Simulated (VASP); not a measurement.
# Mn₃O₄: which moments are parallel?

Hausmannite (Mn₃O₄), tetragonal, space group I4₁/amd (No. 141). Collinear spins, PBE+U in VASP. Red arrows stand for moments up, blue ones for moments down; the arrows' direction in space is only a way to draw them. Other atoms are drawn small. Thin lines mark a cell that repeats in the calculation.

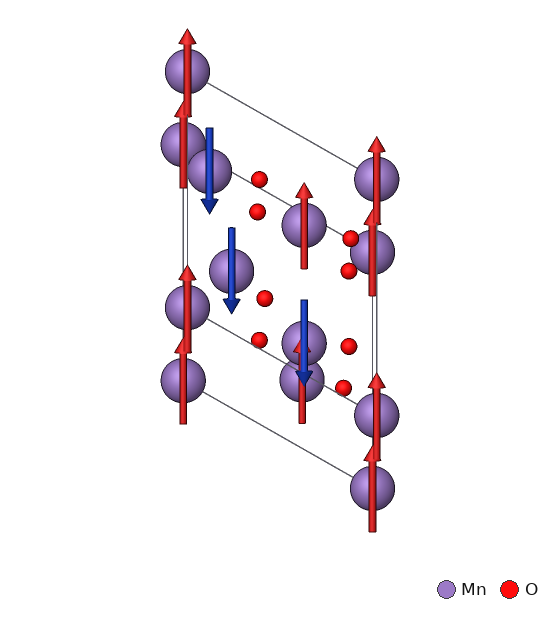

The Mn atoms carry 3.82 to 4.54 μB each, as VASP attributes them to the atoms. Counted once each, as many moments point up as down, so the order is antiferromagnetic; the picture shows some atoms more than once. One run doesn't tell whether another order has a lower energy.

Cost of the run (VASP, SCF, PBE+U, spin-polarised, Mn3O4, 14 atoms, k-mesh 6×6×6, cutoff 480 eV): 3 min of wall time on 4 MPI ranks of Intel Xeon 6975P-C (Granite Rapids), shared host.
